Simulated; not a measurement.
# Ga$_{3}$Sb: single-point calculation

System: Ga$_{3}$Sb (I4/mmm, 4 atoms in the cell).
Method: DFT, PBEsol, plane waves, PAW, no spin polarisation.

The structure derives from a Materials Project entry. Some settings of this run were made unusual or wrong on purpose. Figures and captions count atoms from 1; the log counts them from 0 in places.

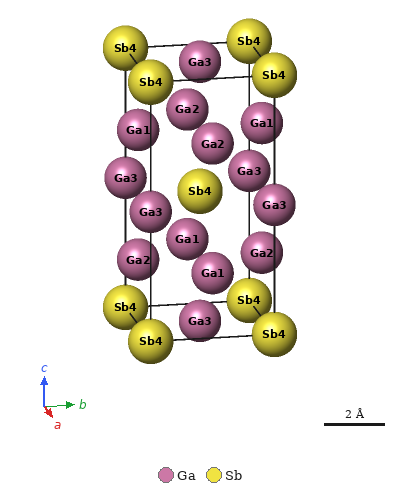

Figure 1. The structure (spheres-only view of the cell 2 times as large as that of the calculation, set on its symmetry axes, seen slightly off an axis; atoms are numbered from 1 in the order of the input). An atom can appear more than once, as a periodic image.

**What the run reported**

| quantity | value |
| --- | --- |
| outcome | converged |
| space group (tolerance 0.01 Å) | I4/mmm (139) |
| electrons treated | 54 |
| free energy | −17639.1310 eV |
| Fermi energy | 10.381 eV |
| gap on the k-point mesh | none (metallic) |
| pressure | 2.19 GPa |
| largest force (length of the vector) | under 0.001 eV/Å |
| hardware | 2 threads of Intel Xeon @ 2.50GHz (Skylake/Cascade Lake), 189 GiB of memory available, shared host |
| wall time | 35 s (CPU time 68 s) |
| peak memory | 0.7 GiB |

The input was spoiled on purpose: a smearing of electronvolts (`scf.occupations`). So wide a smearing fills empty bands and washes out gaps and moments. The program still converged, but the numbers can't be taken as results for the intended system.

**Input file**
```yaml
crystal:
  lattice:
    - [-2.1293141421, 2.1293141421, 4.5452890665]
    - [2.1293141421, -2.1293141421, 4.5452890665]
    - [2.1293141421, 2.1293141421, -4.5452890665]
  atoms:
    - { symbol: Ga, position: [0.75, 0.25, 0.5] }
    - { symbol: Ga, position: [0.25, 0.75, 0.5] }
    - { symbol: Ga, position: [0.5, 0.5, 0.0] }
    - { symbol: Sb, position: [0.0, 0.0, 0.0] }
basis:
  ecutwfc: 420
kpoints:
  mp_grid: { grid: [12, 12, 12] }
hamiltonian:
  xc: pbesol
scf:
  occupations: { method: gaussian, width: 2.0 }
  max_iter: 50
output:
  forces: true
  eigenvalues: true
  stress: true
```

Launch command:
```bash
dft run input.yaml --threads 2 --pin off --max-ram 5120MiB --backend cpu --events-out ev --progress --plain --runs-dir out
```

**The program's output**
```
band count auto-derived: 42 (N_el = 54.0; filled up to band 27; 33 by the electrons, moments and atoms)
Engine: dft, x86_64-unknown-linux-gnu
Pseudopotentials: kind: paw
Pseudopotential: Ga, paw, valence charge 13, recommended cutoff 420 eV (normal), Ga.paw
Pseudopotential: Sb, paw, valence charge 15, recommended cutoff 420 eV (normal), Sb.paw
Functional definition: PBEsol
  exchange = pbesol_x
  correlation = pbesol_c
Crystal: 4 atoms, lattice volume = 82.433 Å³
Basis set: ecut = 420 eV, 1591 PW (Γ), exchange–correlation on 80×80×80 points (8 copies of the dense FFT grid, shifted against one another)
Bands: 42, of which v1, the nominal top of the filled ones, is band 27 counted from 1 (26 counted from 0)
Symmetry: 16 space group operations
Space group: I4/mmm (ITA 139), of the structure as read, at distance tolerance 4.4e-5 Å
k-points: 163 of 1728
Non-local potential: Ga, projectors of the file, l = 0: 2, l = 1: 2, l = 2: 3, l = 3: 1
Non-local potential: Sb, projectors of the file, l = 0: 2, l = 1: 2, l = 2: 2, l = 3: 2
PAW form: soft (Blöchl's): semilocal exchange-correlation on the pseudo side does not see the compensation charge
PAW frozen core: Ga, regenerated for the run's functional, and the local potential with it (the file was generated under x = pbe(κ = 0.804, μ = 0.2195149727645171), c = pbe(β = 0.06672455060314922))
PAW frozen core: Sb, regenerated for the run's functional, and the local potential with it (the file was generated under x = pbe(κ = 0.804, μ = 0.2195149727645171), c = pbe(β = 0.06672455060314922))
PAW one-centre angular grid: Ga, 590 points (default); XC on 64 Gauss nodes
PAW one-centre angular grid: Sb, 590 points (default); XC on 64 Gauss nodes
Initial density: superposition of atomic densities (neutral atoms: chi_scale 0, normalization atom), corrected by the library's trained network
Initial wavefunctions: pseudopotential atomic-orbital guess
Functional: x = pbesol(κ = 0.804, μ = 0.12345679012345678), c = pbesol(β = 0.046)
SCF iter   1: F=—  HF=-17639.134368 eV  |F-HF|=—  |Δ(HF+E_count)|=         —  Δρ=2.07e-3  dr2=3.10e-3  ethr=1.77e-3  ⟨swp⟩=9.8  Hψ=31043  notcnv=0
preconditioner: auto → Kerker (q_TF=auto, 2.543 Å⁻¹)  [metal: Δε(μ)=0.012 eV  Ē_g=21.982 eV  σ=2.000 eV  W_gap=0.00  n_scr=22 (ndim 8)  ℏωp=30.1 eV  f_vac=0.000  D(μ)=1.78/eV (n_scr^D=10)]
SCF iter   2: F=—  HF=-17639.131756 eV  |F-HF|=—  |Δ(HF+E_count)|=   2.61e-3  Δρ=1.48e-3  dr2=1.94e-3  ethr=5.74e-6  ⟨swp⟩=2.2  Hψ=11646  notcnv=0
SCF iter   3: F=—  HF=-17639.131721 eV  |F-HF|=—  |Δ(HF+E_count)|=   3.51e-5  Δρ=1.10e-3  dr2=5.24e-4  ethr=3.59e-6  ⟨swp⟩=2.0  Hψ=11263  notcnv=0
SCF iter   4: F=—  HF=-17639.131065 eV  |F-HF|=—  |Δ(HF+E_count)|=   6.55e-4  Δρ=3.79e-4  dr2=9.95e-5  ethr=9.69e-7  ⟨swp⟩=2.0  Hψ=9231  notcnv=0
SCF iter   5: F=—  HF=-17639.131019 eV  |F-HF|=—  |Δ(HF+E_count)|=   4.67e-5  Δρ=1.51e-4  dr2=1.53e-5  ethr=1.84e-7  ⟨swp⟩=2.3  Hψ=10952  notcnv=0
SCF iter   6: F=—  HF=-17639.131016 eV  |F-HF|=—  |Δ(HF+E_count)|=   2.37e-6  Δρ=8.44e-5  dr2=3.48e-6  ethr=2.84e-8  ⟨swp⟩=2.6  Hψ=10739  notcnv=0
SCF iter   7: F=—  HF=-17639.131015 eV  |F-HF|=—  |Δ(HF+E_count)|=   1.40e-6  Δρ=2.39e-5  dr2=3.36e-7  ethr=6.44e-9  ⟨swp⟩=2.0  Hψ=10097  notcnv=0
SCF iter   8: F=-17639.131015 eV  HF=-17639.131015 eV  |F-HF|=9.44e-8  |Δ(HF+E_count)|=   1.78e-7  Δρ=6.99e-6  dr2=3.24e-8  ethr=1.85e-10  ⟨swp⟩=8.5  Hψ=28543  notcnv=0
SCF 1 converged in 8 iterations: F = -17639.131015 eV  dr2 = 3.24e-8
  greatest PAW one-centre occupation: 0.996 electrons in one spin orbital (limit 2), on the Sb atom at site 3 (counted from 0), in its partial waves of l = 2
SCF converged after 8 iterations
Free energy (F): -17639.131015 eV
Harris-Foulkes:  -17639.131015 eV  (|F-HF|=9.44e-8)
Internal energy: -17635.572177 eV  (E = F + TS)
E sigma→0 (E₀):  -17637.351596 eV
Entropy (-TS):   -3.558838 eV (-889.709 meV/atom)
Fermi energy:    10.381152 eV
--- Per-component energies (eV) ---
  E_band       = -237.794458
  E_kinetic    = 553.976516
  E_local      = -6764.135085  (includes V_loc(G=0)·N_el)
  E_nonlocal   = 1633.637379
  E_hartree    = 3159.830070
  E_xc         = -344.932791
  E_vxc        = -272.573346  (∫ρ·V_xc dr)
  E_paw        = -10336.723029  (= ΣΔE_a)
  E_vpaw       = -1708.349022  (= ΣTr[D̂ρ^β])
  E_aug_tail   = -0.000338  (compensation charges beyond the density's cutoff)
  E_ewald      = -5540.145689
  E_core_change = 2.920790  (= ΣΔE_core)
  E_smearing   = -3.558838  (= −TS)
  E_closure    = 0.000000  (closes the sum)
  Σ components = -17639.131015   (vs F -17639.131015, Δ=0.00e0)
--- Forces (eV/Å), atoms counted from 1 ---
  atom   1  Ga    -0.00000000     0.00000000     0.00000000
  atom   2  Ga    -0.00000000    -0.00000000     0.00000000
  atom   3  Ga     0.00000000     0.00000000     0.00000000
  atom   4  Sb     0.00000000     0.00000000     0.00000000
  max |Σ_I F_I| component: 6.94e-18 eV/Å
--- Stress (GPa, compression-positive) ---
        2.129894       0.000000       0.000000
        0.000000       2.129894       0.000000
        0.000000       0.000000       2.315175
  P = ⅓ Tr σ = 2.1917 GPa (21.917 kbar)
--- Band table (eV; the first three rows and the last of 163) ---
  k-point 0: bands = ["-18.7030", "-18.6994", "-18.6994", "-18.6960", "-18.6958", "-4.5136", "-4.4747", "-4.4469", "-4.4102", "-4.4102", "-4.4051", "-4.4051", "-4.3887", "-4.3717", "-4.3400", "-4.2987", "-4.2716", "-4.2716", "-4.2589", "-4.1862", "-1.6548", "5.2835", "6.4110", "7.5732", "8.4550", "8.4550", "8.5721", "9.9838", "9.9838", "11.1840", "11.3738", "14.7289", "14.7289", "18.1261", "18.3532", "20.7480", "20.7910", "20.7910", "23.2505", "23.2651", "24.2105", "24.3882"]
  k-point 1: bands = ["-18.7028", "-18.6996", "-18.6995", "-18.6962", "-18.6952", "-4.5056", "-4.4690", "-4.4424", "-4.4123", "-4.4099", "-4.4072", "-4.4053", "-4.3806", "-4.3691", "-4.3378", "-4.3026", "-4.2794", "-4.2728", "-4.2637", "-4.1966", "-1.5466", "5.1422", "6.5200", "7.0306", "7.8464", "7.9912", "9.2071", "9.4545", "10.9483", "12.0169", "12.1648", "13.3606", "14.8635", "18.3290", "19.6192", "19.8836", "19.9797", "20.8555", "22.4687", "22.4930", "23.3689", "24.0946"]
  k-point 2: bands = ["-18.7022", "-18.6999", "-18.6997", "-18.6967", "-18.6937", "-4.4915", "-4.4490", "-4.4340", "-4.4272", "-4.4093", "-4.4040", "-4.3957", "-4.3642", "-4.3600", "-4.3328", "-4.3151", "-4.2996", "-4.2804", "-4.2766", "-4.2186", "-1.2225", "4.6818", "6.7907", "6.8177", "6.9075", "7.1598", "8.3104", "10.6150", "11.7250", "12.5960", "13.3640", "13.7051", "15.2733", "17.6143", "18.2333", "18.6281", "20.9608", "21.4918", "21.5635", "22.6432", "23.4206", "23.4457"]
  k-point 162: bands = ["-18.7029", "-18.6993", "-18.6993", "-18.6960", "-18.6960", "-4.5067", "-4.5015", "-4.4901", "-4.4901", "-4.4345", "-4.4195", "-4.3837", "-4.3283", "-4.3172", "-4.3172", "-4.2674", "-4.2674", "-4.2623", "-4.2577", "-4.1862", "-0.5673", "1.2959", "6.5863", "7.1137", "7.1137", "7.9036", "12.8134", "13.3809", "13.3809", "14.3867", "15.1832", "15.4045", "16.2457", "16.2457", "17.0287", "17.0287", "17.0327", "17.3932", "17.6501", "17.6501", "19.3435", "20.0065"]
```
